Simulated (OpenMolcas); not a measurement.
# C3H4 (cyclopropene) at HF/ANO-RCC-VDZP (DKH2)

Aim: energy and gradient of C3H4 (cyclopropene). 

Program for the calculation: OpenMolcas 26.06.

9 further runs of the same task are left out: 9 set aside as unsound or not needed.

**The experiment to reproduce.**

From NIST CCCBDB, for the gas: dipole moment 0.45 D.

The results are compared with them further down.

## Step 1: Starting point

C3H4 has 7 atoms, charge 0, and is taken as a singlet. As SMILES, `C1=CC1`. The shape is that of a PBE0-D4/def2-TZVP optimisation.

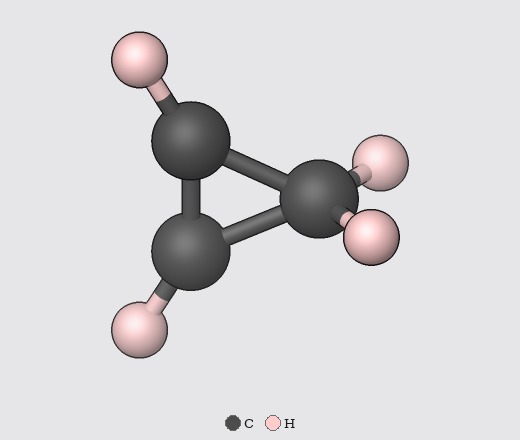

Viewed from a chosen angle; carbon dark grey, hydrogen pink.

## Step 2: Energy and forces at HF/ANO-RCC-VDZP (DKH2)

File job.inp:

```
* C3H4 Hartree-Fock
>>> EXPORT MOLCAS_PRINT=2
&GATEWAY
Coord
7
angstrom
C       -0.752090      -0.248530      -0.376670
C        0.214970       0.558440      -0.641260
C        0.341100      -0.196810       0.646440
H       -1.695090      -0.691520      -0.647080
H        0.670660       1.282600      -1.294370
H        0.170440       0.318020       1.592540
H        1.050010      -1.022200       0.720390
Basis=ANO-RCC-VDZP
Group=NoSym
&SEWARD
&SCF
Thresholds=1e-11 1e-08 1e-08 1e-07
PrOrbitals=0
&ALASKA
```

On the command line:

```sh
export MOLCAS_MEM=1860
pymolcas job.inp > job.log
```

The program printed:

```text
--- Start Module: gateway ---
[...]
--- Stop Module: gateway /rc=_RC_ALL_IS_WELL_ ---
[...]
      Basis functions           62
[...]
--- Start Module: scf ---
[...]
       Convergence after  14 Iterations
[...]
::    Total SCF energy                               -115.9062542383
[...]
      Total spin, S                                     0.0000000000
[...]
      Total electronic charge=   22.000000
      Total            charge=   -0.000000
[...]
      Dipole Moment (debye):
      Origin of the operator (angstrom)=   -0.0538    0.0311   -0.1020
                   X= -2.3830E-01               Y=  1.3750E-01               Z= -4.5160E-01           Total=  5.2880E-01
      Quadrupole Moment (debye*angstrom):
[...]
--- Stop Module: scf /rc=_RC_ALL_IS_WELL_ ---
[...]
--- Start Module: alaska ---
[...]
 *              Molecular gradients               *
 **************************************************
  Irreducible representation: a
 ------------------------------------------------------------------------------------------
                              X                       Y                       Z
 ------------------------------------------------------------------------------------------
  C1               -7.05553411367088E-03   -8.24525337537940E-03    5.54201241778607E-03
  C2                1.03892718445477E-02    6.32056799977487E-03    7.76343652774791E-04
  C3               -1.58132079005391E-03    9.13829084976836E-04   -2.99190488609113E-03
  H4               -6.73937464049779E-03   -3.11612281872242E-03   -2.01035042776465E-03
  H5                3.18487717554361E-03    5.16752396825781E-03   -4.72640703565785E-03
  H6               -1.44361091089856E-03    3.06032865215133E-03    4.03171414004522E-03
  H7                3.24569143502718E-03   -4.10087351106903E-03   -6.21407861100431E-04
 ------------------------------------------------------------------------------------------
--- Stop Module: alaska /rc=_RC_ALL_IS_WELL_ ---
[...]
```

Wall time 31 s (1 thread of Arm Neoverse V1, shared host); peak memory 0.41 GiB.

## Step 3: Outcome

At HF/ANO-RCC-VDZP (DKH2):

```
                quantity          value
            total energy  -115.90625 Eh
           dipole moment         0.53 D
             HOMO energy       -9.65 eV
             LUMO energy        2.63 eV
           HOMO–LUMO gap       12.28 eV
largest force on an atom     0.627 eV/Å
```

What this shows: The largest force is 0.63 eV/Å: the shape isn't a stationary point for this species at this level. The measured dipole moment is 0.45 D (NIST CCCBDB); the computed value is 0.08 D (18 %) too high.
